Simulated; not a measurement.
# Magnetic order in a calculation of RbCuF₃

RbCuF₃ in the cubic space group Pm3̄m. Collinear spins, LDA+U. Red arrows stand for moments up, blue ones for moments down; the arrows' direction in space is only a way to draw them. Other atoms are drawn small. Thin lines mark a cell that repeats in the calculation.

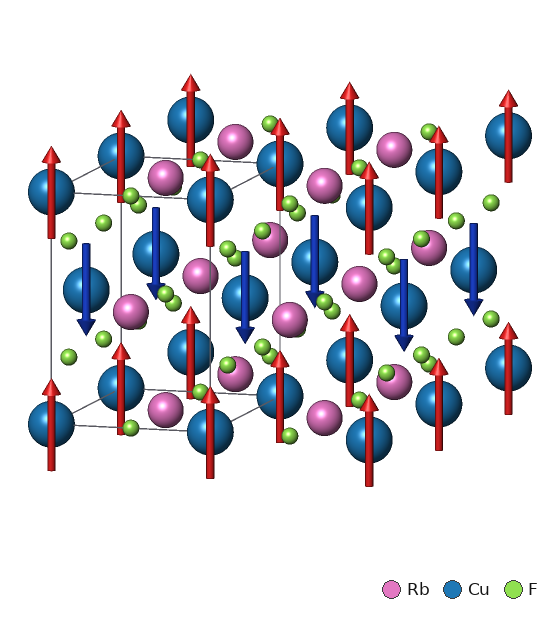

The Cu atoms carry 0.77 μB each, as the program attributes them to the atoms. Counted once each, as many moments point up as down, so the order is antiferromagnetic; the picture shows some atoms more than once. Seen from any one Cu atom, of the 6 Cu at 4.07 Å, 2 are parallel and 4 antiparallel; of the 12 Cu at 5.76 Å, 4 are parallel and 8 antiparallel. One run doesn't tell whether another order has a lower energy.

The run (SCF, LDA+U, spin-polarised, RbCuF3, 10 atoms, k-mesh 8×4×8, cutoff 420 eV) took 19 s on 4 threads of Arm Neoverse V1, shared host.
